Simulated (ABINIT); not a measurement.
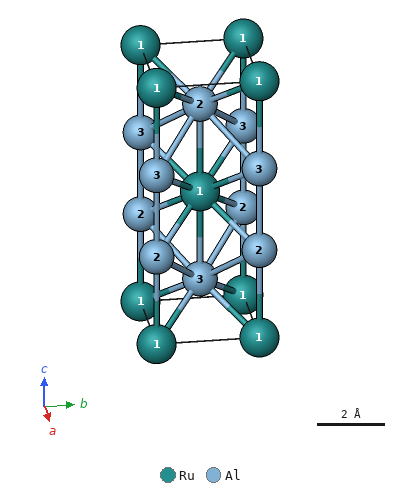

Figure 1. The starting structure (ball-and-stick view of the cell 2 times as large as that of the calculation, set on its symmetry axes, seen at an oblique angle; atoms are numbered from 1 in the order of the input). An atom can appear more than once, as a periodic image.

## Geometry relaxation of Al$_{2}$Ru (part 1 of 2)

System: Al$_{2}$Ru (I4/mmm, 3 atoms in the cell).
Method: Kohn-Sham DFT of a periodic cell, r2SCAN, JTH PAW PBE v2.0, no spin polarisation (ABINIT 10.8.3).

The structure derives from a Materials Project entry.

## Input
```
# Pseudopotentials
pp_dirpath "./"
pseudos "Ru.GGA_PBE-JTH.xml, Al.GGA_PBE-JTH.xml"

# Structure
acell 3*1.0 Angstrom
rprim
    -1.5604216200     1.5604216200     4.2218055900
     1.5604216200    -1.5604216200     4.2218055900
     1.5604216200     1.5604216200    -4.2218055900
ntypat 2
znucl 44 13
natom 3
typat 1 2 2
xcart
     0.0000000000     0.0000000000     0.0000000000
     0.0000000000     0.0000000000     2.8775641986
     0.0000000000     0.0000000000     5.5660469814 Angstrom
chkprim 0
chksymtnons 0
tolsym 1.0e-6

# Plane-wave basis
ecut 489.804952 eV
pawecutdg 36.0

# k points
kptopt 1
ngkpt 8 8 8
nshiftk 1
shiftk 0.0 0.0 0.0

# Exchange and correlation
ixc -497498
usekden 1
pawxcdev 0

# Bands and occupations
nband 15
occopt 3
tsmear 0.00183747

# SCF cycle
nstep 100
tolvrs 1.0e-7

# Output
iomode 3
prtwf 0
prtden 0
prteig 0
prtebands 0
enunit 1

# Relaxation
ionmov 2
ntime 60
tolmxf 0.0005
optcell 2
dilatmx 1.08
ecutsm 0.5
```

Machine: 4 threads of Arm Neoverse V2, 24 GiB of memory available, shared host.

Run as:
```bash
mpirun --bind-to none -np 4 abinit run.abi > log 2>&1
```

## What the program printed
```
.Version 10.8.3 of ABINIT
 Symmetries : space group I4/m m m (#139); Bravais tI (body-center tetrag.)
================================================================================
 Values of the parameters that define the memory need of the present run
     intxc =       0    ionmov =       2      iscf =      17    lmnmax =      18
     lnmax =       6     mgfft =      40  mpssoang =       3    mqgrid =    3001
     natom =       3  nloc_mem =       2    nspden =       1   nspinor =       1
    nsppol =       1      nsym =      16    n1xccc =       1    ntypat =       2
    occopt =       3   xclevel =       2
       mpw =        1292          nfft =       64000          nkpt =          59
Pmy_natom=         1
 PAW method is used; the additional fine FFT grid is defined by:
   mgfftf=        54    nfftf =    157464
================================================================================
================================================================================

--------------------------------------------------------------------------------
------------- Echo of variables that govern the present computation ------------
--------------------------------------------------------------------------------
 -outvars: echo values of preprocessed input variables --------
            acell      1.8897261259E+00  1.8897261259E+00  1.8897261259E+00 Bohr
              amu      1.01070000E+02  2.69815390E+01
          chkprim           0
      chksymtnons           0
          dilatmx      1.08000000E+00
             ecut      1.80000000E+01 Hartree
           ecutsm      5.00000000E-01 Hartree
           enunit           1
           ionmov           2
                       outvar_i_n : Printing only first  50 k-points.
              ixc     -497498
                       outvar_i_n : Printing only first  50 k-points.
         kptrlatt        8    0    0      0    8    0      0    0    8
          kptrlen      4.71803120E+01
            natom           3
            nband          15
            ngfft          40      40      40
          ngfftdg          54      54      54
             nkpt          59
            nstep         100
             nsym          16
            ntime          60
           ntypat           2
                       prtocc : prtvol=0, do not print more k-points.
           occopt           3
          optcell           2
        pawecutdg      3.60000000E+01 Hartree
         pawxcdev           0
           prtden           0
        prtebands           0
           prteig           0
          prtkden           1
            prtwf           0
            rprim     -1.5604216200E+00  1.5604216200E+00  4.2218055900E+00
                       1.5604216200E+00 -1.5604216200E+00  4.2218055900E+00
                       1.5604216200E+00  1.5604216200E+00 -4.2218055900E+00
          spgroup         139
           tolmxf      5.00000000E-04
           tolsym      1.00000000E-06
           tolvrs      1.00000000E-07
           tsmear      1.83747000E-03 Hartree
            typat      1  2  2
          usekden           1
           useylm           1
                       outvars : Printing only first  50 k-points.
           xangst      0.0000000000E+00  0.0000000000E+00  0.0000000000E+00
                       1.0725481583E-17  2.2306875074E-17  2.8775641986E+00
                      -1.8002861989E-17  8.1897057348E-17  5.5660469814E+00
            xcart      0.0000000000E+00  0.0000000000E+00  0.0000000000E+00
                       2.0268222761E-17  4.2153884615E-17  5.4378082451E+00
                      -3.4020478643E-17  1.5476300891E-16  1.0518304399E+01
             xred      0.0000000000E+00  0.0000000000E+00  0.0000000000E+00
                       3.4079781000E-01  3.4079781000E-01  1.0584433154E-17
                       6.5920219000E-01  6.5920219000E-01  2.0473375445E-17
            znucl       44.00000   13.00000

================================================================================

 chkinp: Checking input parameters for consistency.

================================================================================
== DATASET  1 ==================================================================

--- !DatasetInfo
iteration_state: {dtset: 1, }
dimensions: {natom: 3, nkpt: 59, mband: 15, nsppol: 1, nspinor: 1, nspden: 1, mpw: 1292, }
cutoff_energies: {ecut:  18.0, pawecutdg:  36.0, }
electrons: {nelect:   2.20000000E+01, charge:   0.00000000E+00, occopt:   3.00000000E+00, tsmear:   1.83747000E-03, }
meta: {optdriver: 0, ionmov: 2, optcell: 2, iscf: 17, paral_kgb: 0, }
...

 Real(R)+Recip(G) space primitive vectors, cartesian coordinates (Bohr,Bohr^-1):
 R(1)= -2.9487695  2.9487695  7.9780563  G(1)=  0.0000000  0.1695623  0.0626719
 R(2)=  2.9487695 -2.9487695  7.9780563  G(2)=  0.1695623  0.0000000  0.0626719
 R(3)=  2.9487695  2.9487695 -7.9780563  G(3)=  0.1695623  0.1695623  0.0000000
 Unit cell volume ucvol=  2.7748451E+02 bohr^3
 Angles (23,13,12)=  1.41758456E+02  1.41758456E+02  5.51928116E+01 degrees

 Coarse grid specifications (used for wave-functions):

 getcut: wavevector=  0.0000  0.0000  0.0000  ngfft=  40  40  40
         ecut(hartree)=     20.995   => boxcut(ratio)=   2.15556

 Fine grid specifications (used for densities):

 getcut: wavevector=  0.0000  0.0000  0.0000  ngfft=  54  54  54
         ecut(hartree)=     41.990   => boxcut(ratio)=   2.05674

--- Pseudopotential description ------------------------------------------------
- pspini: atom type   1  psp file is ./Ru.GGA_PBE-JTH.xml
 Pseudopotential format is: paw10
 basis_size (lnmax)=  6 (lmn_size= 18), orbitals=   0   0   1   1   2   2
 Spheres core radius: rc_sph= 2.21046734
 Shapefunction is SIN type: shapef(r)=[sin(pi*r/rshp)/(pi*r/rshp)]**2
 Radius for shape functions =  2.00219127
 Compensation charge density is not taken into account in XC energy/potential

- pspini: atom type   2  psp file is ./Al.GGA_PBE-JTH.xml
 Pseudopotential format is: paw10
 basis_size (lnmax)=  4 (lmn_size=  8), orbitals=   0   0   1   1
 Spheres core radius: rc_sph= 1.90363307
 Shapefunction is SIN type: shapef(r)=[sin(pi*r/rshp)/(pi*r/rshp)]**2
 Radius for shape functions =  1.60786206
 Compensation charge density is not taken into account in XC energy/potential

   5.46805712E+02                                ecore*ucvol(ha*bohr**3)
--------------------------------------------------------------------------------

================================================================================

=== [ionmov= 2] Broyden-Fletcher-Goldfarb-Shanno method (forces)
================================================================================

--- Iteration: ( 1/60) Internal Cycle: (1/1)
--------------------------------------------------------------------------------

---SELF-CONSISTENT-FIELD CONVERGENCE--------------------------------------------

--- !BeginCycle
iteration_state: {dtset: 1, itime: 1, icycle: 1, }
solver: {iscf: 17, nstep: 100, nline: 4, wfoptalg: 10, }
tolerances: {tolvrs: 1.00E-07, }
...

     iter   Etot(hartree)      deltaE(h)  residm     nres2
 ETOT  1  -78.647999780570    -7.865E+01 1.186E+01 4.508E+01
 ETOT  2  -81.338463935608    -2.690E+00 1.091E-01 4.080E+01
 ETOT  3  -81.294324060275     4.414E-02 1.053E-01 7.764E+00
 ETOT  4  -81.302102417314    -7.778E-03 2.609E-02 5.275E+00
 ETOT  5  -81.296441264617     5.661E-03 9.940E-03 3.666E-01
 ETOT  6  -81.296707577933    -2.663E-04 7.570E-03 3.257E-01
 ETOT  7  -81.296353675799     3.539E-04 1.392E-03 5.458E-03
 ETOT  8  -81.296356300846    -2.625E-06 6.718E-04 5.134E-03
 ETOT  9  -81.296355536173     7.647E-07 2.664E-04 4.124E-04
 ETOT 10  -81.296355837904    -3.017E-07 1.541E-04 2.943E-05
 ETOT 11  -81.296355859788    -2.188E-08 1.169E-04 1.341E-07
 ETOT 12  -81.296355861081    -1.294E-09 8.512E-05 5.657E-08

 At SCF step   12       nres2   =  5.66E-08 < tolvrs=  1.00E-07 =>converged.

Result for kinetic energy density :

--------------------------------------------------------------------------------
 Total kinetic energy density [Ha/Bohr^3]
)     Maximum=    6.5205E-01  at reduced coord.    0.9630    0.9630    0.0000
)     Minimum=    7.9005E-03  at reduced coord.    0.2222    0.2222    0.0000
   Integrated=    1.3507E+01
--------------------------------------------------------------------------------

 Cartesian components of stress tensor (hartree/bohr^3)
  sigma(1 1)= -3.34362888E-05  sigma(3 2)=  0.00000000E+00
  sigma(2 2)= -3.34362888E-05  sigma(3 1)=  0.00000000E+00
  sigma(3 3)= -2.32878324E-05  sigma(2 1)=  0.00000000E+00

--- !ResultsGS
iteration_state: {dtset: 1, itime: 1, icycle: 1, }
comment   : Summary of ground state results
lattice_vectors:
- [ -2.9487695,   2.9487695,   7.9780563, ]
- [  2.9487695,  -2.9487695,   7.9780563, ]
- [  2.9487695,   2.9487695,  -7.9780563, ]
lattice_lengths: [   9.00221,    9.00221,    9.00221, ]
lattice_angles: [141.758, 141.758,  55.193, ] # degrees, (23, 13, 12)
lattice_volume:   2.7748451E+02
convergence: {deltae: -1.294E-09, res2:  5.657E-08, residm:  8.512E-05, diffor: null, }
etotal    :  -8.12963559E+01
entropy   :   0.00000000E+00
fermie    :   4.35292701E-01
cartesian_stress_tensor: # hartree/bohr^3
- [ -3.34362888E-05,   0.00000000E+00,   0.00000000E+00, ]
- [  0.00000000E+00,  -3.34362888E-05,   0.00000000E+00, ]
- [  0.00000000E+00,   0.00000000E+00,  -2.32878324E-05, ]
pressure_GPa:   8.8420E-01
xred      :
- [  0.0000E+00,   0.0000E+00,   0.0000E+00, Ru]
- [  3.4080E-01,   3.4080E-01,   1.0584E-17, Al]
- [  6.5920E-01,   6.5920E-01,   2.0473E-17, Al]
cartesian_forces: # hartree/bohr
- [  1.22559842E-20,   1.22559842E-20,  -0.00000000E+00, ]
- [ -4.88042458E-21,  -5.90905332E-20,   1.81011289E-04, ]
- [ -7.37555961E-21,   4.68345490E-20,  -1.81011289E-04, ]
force_length_stats: {min:   1.73325791E-20, max:   1.81011289E-04, mean:   1.20674193E-04, }
...

 Integrated electronic density in atomic spheres:
 ------------------------------------------------
 Atom  Sphere_radius  Integrated_density
    1        2.21047         13.80395256
    2        1.90363          0.78869669
    3        1.90363          0.78869669

---OUTPUT-----------------------------------------------------------------------

 Cartesian coordinates (xcart) [bohr]
  0.00000000000000E+00  0.00000000000000E+00  0.00000000000000E+00
  2.02682227611702E-17  4.21538846149765E-17  5.43780824507131E+00
 -3.40204786425244E-17  1.54763008905678E-16  1.05183043987817E+01
 Reduced coordinates (xred)
  0.00000000000000E+00  0.00000000000000E+00  0.00000000000000E+00
  3.40797809995794E-01  3.40797809995794E-01  1.05844331539021E-17
  6.59202190004206E-01  6.59202190004206E-01  2.04733754453749E-17
 Cartesian forces (fcart) [Ha/bohr]; max,rms= 1.81011E-04 8.53295E-05 (free atoms)
  1.22559841935887E-20  1.22559841935887E-20 -0.00000000000000E+00
 -4.88042458227928E-21 -5.90905332065545E-20  1.81011289005399E-04
 -7.37555961130945E-21  4.68345490129658E-20 -1.81011289005399E-04
 Gradient of E wrt nuclear positions in reduced coordinates (gred)
 -1.49134262129635E-36  1.49134262129635E-36 -7.22801448323670E-20
 -1.44411825858959E-03 -1.44411825858959E-03  1.44411825858959E-03
  1.44411825858959E-03  1.44411825858959E-03 -1.44411825858959E-03
 Scale of Primitive Cell (acell) [bohr]
  1.88972612590778E+00  1.88972612590778E+00  1.88972612590778E+00
 Real space primitive translations (rprimd) [bohr]
 -2.94876950274535E+00  2.94876950274535E+00  7.97805632192652E+00
  2.94876950274535E+00 -2.94876950274535E+00  7.97805632192652E+00
  2.94876950274535E+00  2.94876950274535E+00 -7.97805632192652E+00
 Unitary Cell Volume (ucvol) [Bohr^3]=  2.77484508242234E+02
 Angles (23,13,12)= [degrees]
  1.41758456136231E+02  1.41758456136231E+02  5.51928115989904E+01
 Lengths [Bohr]
  9.00221449624889E+00  9.00221449624889E+00  9.00221449624889E+00
 Stress tensor in cartesian coordinates (strten) [Ha/bohr^3]
 -3.34362887550402E-05  0.00000000000000E+00  0.00000000000000E+00
  0.00000000000000E+00 -3.34362887550290E-05  0.00000000000000E+00
  0.00000000000000E+00  0.00000000000000E+00 -2.32878323922605E-05
 Total energy (etotal) [Ha]= -8.12963558610815E+01

--- Iteration: ( 2/60) Internal Cycle: (1/1)
--------------------------------------------------------------------------------

---SELF-CONSISTENT-FIELD CONVERGENCE--------------------------------------------

--- !BeginCycle
iteration_state: {dtset: 1, itime: 2, icycle: 1, }
solver: {iscf: 17, nstep: 100, nline: 4, wfoptalg: 10, }
tolerances: {tolvrs: 1.00E-07, }
...

     iter   Etot(hartree)      deltaE(h)  residm     nres2
 ETOT  1  -81.296865314985    -8.130E+01 5.960E-05 3.288E-01
 ETOT  2  -81.296949616397    -8.430E-05 3.285E-05 5.046E-01
 ETOT  3  -81.296335660138     6.140E-04 1.241E-04 5.915E-03
 ETOT  4  -81.296372390429    -3.673E-05 1.215E-04 4.947E-04
 ETOT  5  -81.296372465731    -7.530E-08 3.004E-05 5.879E-05
 ETOT  6  -81.296372439490     2.624E-08 6.610E-05 7.433E-07
 ETOT  7  -81.296372440983    -1.493E-09 1.489E-05 9.102E-08

 At SCF step    7       nres2   =  9.10E-08 < tolvrs=  1.00E-07 =>converged.

Result for kinetic energy density :

--------------------------------------------------------------------------------
 Total kinetic energy density [Ha/Bohr^3]
)     Maximum=    6.5209E-01  at reduced coord.    0.9630    0.9630    0.0000
)     Minimum=    7.8612E-03  at reduced coord.    0.2222    0.2222    0.0000
   Integrated=    1.3501E+01
```

Cost: the r2SCAN cell relaxation behind this (3 atoms in its input) needed 2.4 min of wall time on 4 MPI ranks of Arm Neoverse V2. The machine was shared with other jobs.
